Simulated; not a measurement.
# Electron bands of CsSnBr₃

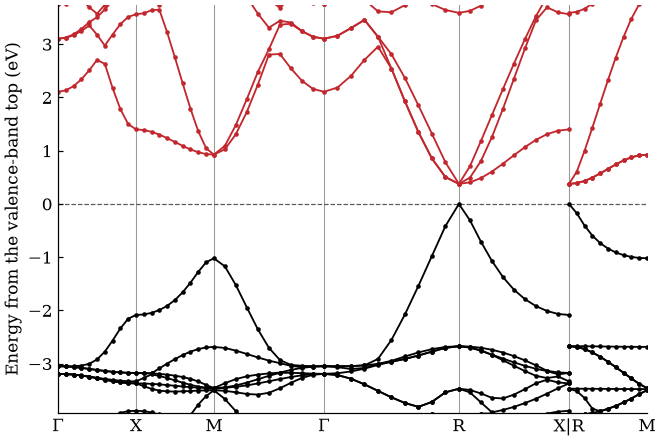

CsSnBr₃ (space group Pm3̄m, No. 221), with a = 5.796 Å. The plot shows bands taken from a PBE calculation by the program (a plane-wave cutoff of 420 eV and 4 × 4 × 4 k-points). Dots are the computed points. Zero is the top of the valence band.

Both band edges lie at R on this path. The smallest gap on the path, 0.38 eV, is a vertical one to within 0.01 eV. The run leaves out spin–orbit coupling, which for Sn splits and shifts bands noticeably.

| point | highest filled (eV) | lowest empty (eV) | difference (eV) |
| --- | --- | --- | --- |
| Γ | −3.05 | 2.11 | 5.15 |
| X | −2.09 | 1.40 | 3.49 |
| M | −1.02 | 0.93 | 1.95 |
| R | 0.00 | 0.38 | 0.38 |

Measured cost: 4.1 s on 1 × NVIDIA H100 80GB HBM3 (shared by up to 6 runs) with 3 threads of AMD EPYC 7R13 (Zen 3), shared host (SCF and bands, PBE, CsSnBr3, 5 atoms, k-mesh 4×4×4, cutoff 420 eV).
